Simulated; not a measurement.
Single-point calculation of Se

- system: Se (P3₁21, 3 atoms in the cell)
- method: DFT, r2SCAN, PAW with the program's default frozen-core files, scalar-relativistic; levels at fixed fractional wave vectors of a strained or displaced cell, no spin polarisation

The structure derives from an entry of the Crystallography Open Database. It belongs to a series of runs on one base structure; here: under 7 GPa.

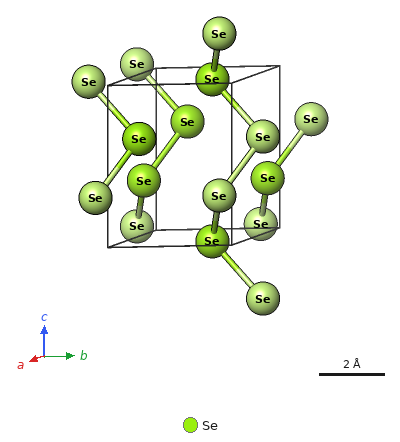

The structure as given in the input (ball-and-stick view of the cell of the calculation, seen slightly off an axis; neighbours outside the cell are drawn fainter). Near neighbours in the crystal (not all of them lie inside the picture): Se has 2 Se at 2.41 Å.

### Input
```yaml
crystal:
  lattice:
    - [3.88486195567, 0.0, 0.0]
    - [-1.94243097783, 3.3643891438, 0.0]
    - [0.0, 0.0, 5.1011995911]
  atoms:
    - { symbol: Se, position: [0.253804798652, 0.0, 0.333333333333] }
    - { symbol: Se, position: [0.0, 0.253804798652, 0.666666666667] }
    - { symbol: Se, position: [0.746195201348, 0.746195201348, 0.0] }
kpoints:
  mp_grid: { grid: [6, 6, 4] }
scf:
  occupations: { method: fixed }
  convergence: { dr2_threshold: 1.0e-10 }
hamiltonian:
  xc: r2scan
  pseudopotentials: { kind: paw }
output:
  forces: true
  stress: true
  eigenstates:
    kpoints:
      - [0.0, 0.0, 0.0]
      - [-0.666666667, 0.333333333, 0.5]
      - [0.0, 0.0, 0.5]
      - [0.5, -0.5, 0.5]
      - [0.0, 0.5, 0.5]
      - [0.5, 0.0, -0.5]
      - [-0.5, 0.0, 0.0]
      - [-0.5, 0.5, 0.0]
      - [0.0, -0.5, 0.0]
  eigenvalues: true
```

Hardware: 1 thread of Intel Xeon (Granite Rapids), 64 GiB of memory available, shared host.

Launched with:
```bash
dft run input.yaml --threads 1 --pin off --max-ram 3072MiB --backend cpu --events-out ev --progress --plain --runs-dir out
```

### What the program printed
```
Engine: dft, x86_64-unknown-linux-gnu
Pseudopotentials: kind: paw
Pseudopotential: Se, paw, valence charge 16, recommended cutoff 500 eV (meta_gga), Se.paw
Functional definition: r2SCAN
  parameter k0 = 0.174
  parameter k1 = 0.065
  parameter a1 = 4.9479
  exchange = r2scan_x(k0 = k0, k1 = k1, a1 = a1)
  correlation = r2scan_c
Crystal: 3 atoms, lattice volume = 66.674 Å³
Basis set: ecut = 500 eV, 1681 PW (Γ), exchange–correlation on 120×120×160 points (64 copies of the dense FFT grid, shifted against one another)
Bands: 29, of which v1, the nominal top of the filled ones, is band 24 counted from 1 (23 counted from 0)
Symmetry: 6 space group operations
Space group: P3121 (ITA 152), of the structure as read, at distance tolerance 4.1e-5 Å
k-points: 24 of 144 (time reversal used)
Non-local potential: Se, projectors of the file, l = 0: 2, l = 1: 2, l = 2: 3, l = 3: 1
PAW form: soft (Blöchl's): semilocal exchange-correlation on the pseudo side does not see the compensation charge
PAW frozen core: Se, regenerated for the run's functional (the file was generated under x = pbe(κ = 0.804, μ = 0.2195149727645171), c = pbe(β = 0.06672455060314922))
PAW one-centre angular grid: Se, 590 points (default); XC on 160 Gauss nodes
Initial density: superposition of atomic densities (neutral atoms: chi_scale 0, normalization atom), corrected by the library's trained network
Initial wavefunctions: pseudopotential atomic-orbital guess
Functional: x = r2scan, c = r2scan; τ floored in thin density (d = 2e-4 eV/Å³)
SCF iter   1: F=—  HF=-16434.046385 eV  |F-HF|=—  |Δ(HF+E_count)|=         —  Δρ=3.83e-3  dr2=6.54e-3  dr2_τ=7.66e-3  ethr=1.77e-3  ⟨swp⟩=4.3  Hψ=2494  notcnv=0  defer=58
preconditioner: auto → Resta (q_TF=auto, 2.583 Å⁻¹)  ε∞=3.9  [insulator: Δε(μ)=0.481 eV  Ē_g=11.328 eV  n_scr=22 (ndim 8)  ℏωp=19.3 eV  f_vac=0.025  ε∞_Penn≈3.9]
SCF iter   2: F=—  HF=-16434.064310 eV  |F-HF|=—  |Δ(HF+E_count)|=   1.79e-2  Δρ=2.55e-3  dr2=2.81e-3  dr2_τ=4.98e-5  ethr=1.36e-5  ⟨swp⟩=2.0  Hψ=1514  notcnv=0  defer=70
SCF iter   3: F=—  HF=-16434.065333 eV  |F-HF|=—  |Δ(HF+E_count)|=   1.02e-3  Δρ=9.42e-4  dr2=4.48e-4  dr2_τ=8.43e-6  ethr=5.85e-6  ⟨swp⟩=2.3  Hψ=829  notcnv=0  defer=70
SCF iter   4: F=—  HF=-16434.065553 eV  |F-HF|=—  |Δ(HF+E_count)|=   2.20e-4  Δρ=1.40e-4  dr2=1.20e-5  dr2_τ=4.44e-7  ethr=9.33e-7  ⟨swp⟩=2.0  Hψ=938  notcnv=0  defer=70
SCF iter   5: F=—  HF=-16434.065561 eV  |F-HF|=—  |Δ(HF+E_count)|=   7.83e-6  Δρ=2.34e-5  dr2=3.64e-7  dr2_τ=1.03e-8  ethr=2.50e-8  ⟨swp⟩=3.0  Hψ=1248  notcnv=0  defer=24
SCF iter   6: F=—  HF=-16434.065561 eV  |F-HF|=—  |Δ(HF+E_count)|=   2.89e-7  Δρ=5.33e-6  dr2=1.16e-8  dr2_τ=6.00e-10  ethr=7.57e-10  ⟨swp⟩=2.0  Hψ=888  notcnv=0  defer=24
SCF iter   7: F=—  HF=-16434.065561 eV  |F-HF|=—  |Δ(HF+E_count)|=   8.92e-9  Δρ=9.14e-7  dr2=4.67e-10  dr2_τ=1.16e-11  ethr=2.42e-11  ⟨swp⟩=2.0  Hψ=1232  notcnv=0  defer=24
SCF iter   8: F=-16434.065561 eV  HF=-16434.065561 eV  |F-HF|=7.28e-12  |Δ(HF+E_count)|=  4.66e-10  Δρ=2.07e-7  dr2=2.79e-11  dr2_τ=9.10e-13  ethr=1.00e-12  ⟨swp⟩=8.8  Hψ=3111  notcnv=0
SCF 1 converged in 8 iterations: F = -16434.065561 eV  dr2 = 2.79e-11
  greatest PAW one-centre occupation: 1.000 electrons in one spin orbital (limit 2), on the Se atom at site 1 (counted from 0), in its partial waves of l = 2
```

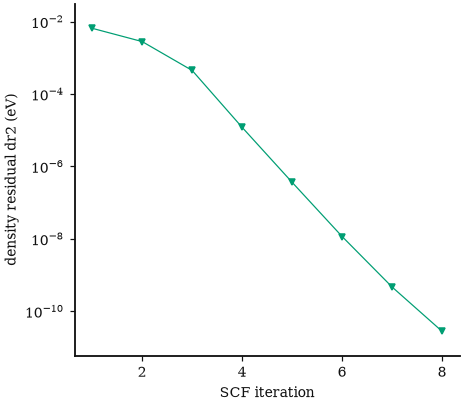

Convergence of the self-consistent field: density residual dr2 against the SCF iteration. The residual falls at every step.

```
NSCF: frozen V_eff on 9 k-points
SCF converged after 8 iterations
Free energy (F): -16434.065561 eV
Harris-Foulkes:  -16434.065561 eV  (|F-HF|=7.28e-12)
Internal energy: -16434.065561 eV  (E = F + TS)
E sigma→0 (E₀):  -16434.065561 eV
Fermi energy:    9.789518 eV
--- Per-component energies (eV) ---
  E_band       = -1139.571752
  E_kinetic    = 355.120959
  E_local      = -6851.877756  (includes V_loc(G=0)·N_el)
  E_nonlocal   = -1781.508503
  E_hartree    = 3412.046683
  E_xc         = -294.569011
  E_vxc        = -317.372323  (∫ρ·V_xc dr)
  E_paw        = -5777.206805  (= ΣΔE_a)
  E_vpaw       = 616.241742  (= ΣTr[D̂ρ^β])
  E_aug_tail   = -0.000620  (compensation charges beyond the density's cutoff)
  E_vtau       = 15.731109  (kinetic-family band-sum trace: ∫τ·v_τ [+ j·A + Jᵃ·Aᵃ] dr)
  E_ewald      = -5490.776198
  E_core_change = -5.294311  (= ΣΔE_core)
  E_smearing   = -0.000000  (= −TS)
  E_closure    = 0.000000  (closes the sum)
  Σ components = -16434.065561   (vs F -16434.065561, Δ=0.00e0)
--- Forces (eV/Å), atoms counted from 1 ---
  atom   1  Se     0.00053810    -0.00000000     0.00000000
  atom   2  Se    -0.00026905     0.00046601    -0.00000000
  atom   3  Se    -0.00026905    -0.00046601     0.00000000
  max |Σ_I F_I| component: 1.39e-17 eV/Å
--- Stress (GPa, compression-positive) ---
        6.997431       0.000000       0.000000
        0.000000       6.997431      -0.000000
       -0.000000      -0.000000       7.001244
  P = ⅓ Tr σ = 6.9987 GPa (69.987 kbar)
--- Band table (eV; the first three rows and the last of 24) ---
  k-point 0: bands = ["-39.7543", "-39.7543", "-39.7169", "-39.7118", "-39.7118", "-39.6680", "-39.5564", "-39.5514", "-39.5514", "-39.5060", "-39.5060", "-39.5051", "-39.4792", "-39.4607", "-39.4607", "-7.5838", "-2.9634", "-2.9634", "5.7515", "6.1908", "6.1908", "7.6405", "7.6405", "8.9939", "11.3643", "11.3643", "12.1444", "16.4651", "16.4651"]
  k-point 1: bands = ["-39.7664", "-39.7385", "-39.7188", "-39.7173", "-39.7025", "-39.6743", "-39.5563", "-39.5540", "-39.5488", "-39.5070", "-39.5052", "-39.5050", "-39.4764", "-39.4644", "-39.4590", "-7.2712", "-4.8707", "-0.9397", "5.2164", "5.9413", "6.5756", "7.8165", "7.8478", "8.8203", "10.9330", "11.0517", "11.5896", "16.0027", "17.3673"]
  k-point 2: bands = ["-39.7709", "-39.7255", "-39.7255", "-39.7192", "-39.6887", "-39.6887", "-39.5556", "-39.5556", "-39.5477", "-39.5074", "-39.5050", "-39.5050", "-39.4703", "-39.4703", "-39.4586", "-6.3487", "-6.3487", "0.1883", "4.4532", "6.3613", "6.3613", "8.0251", "8.3400", "8.3400", "10.6553", "10.9422", "10.9422", "15.4314", "17.1805"]
  k-point 23: bands = ["-39.7703", "-39.7247", "-39.7247", "-39.7179", "-39.6889", "-39.6889", "-39.5561", "-39.5561", "-39.5467", "-39.5096", "-39.5037", "-39.5037", "-39.4750", "-39.4750", "-39.4510", "-5.1856", "-5.1856", "-2.2809", "2.9907", "3.4043", "3.4043", "8.2715", "9.7895", "9.7895", "10.2882", "12.0238", "12.0238", "17.5852", "18.7990"]
```

### Key numbers

| quantity | value |
| --- | --- |
| outcome | converged |
| space group (tolerance 0.01 Å) | P3₁21 (152) |
| electrons treated | 48 |
| free energy | −16434.0656 eV |
| Fermi energy | 9.790 eV |
| gap on the k-point mesh | 0.50 eV |
| pressure | 7.00 GPa |
| largest force (length of the vector) | 0.001 eV/Å |
| wall time | 7 s |
| peak memory | 0.51 GiB |

### Notes

The cell is under a pressure of 7.0 GPa at this level, so it is not at its equilibrium volume.
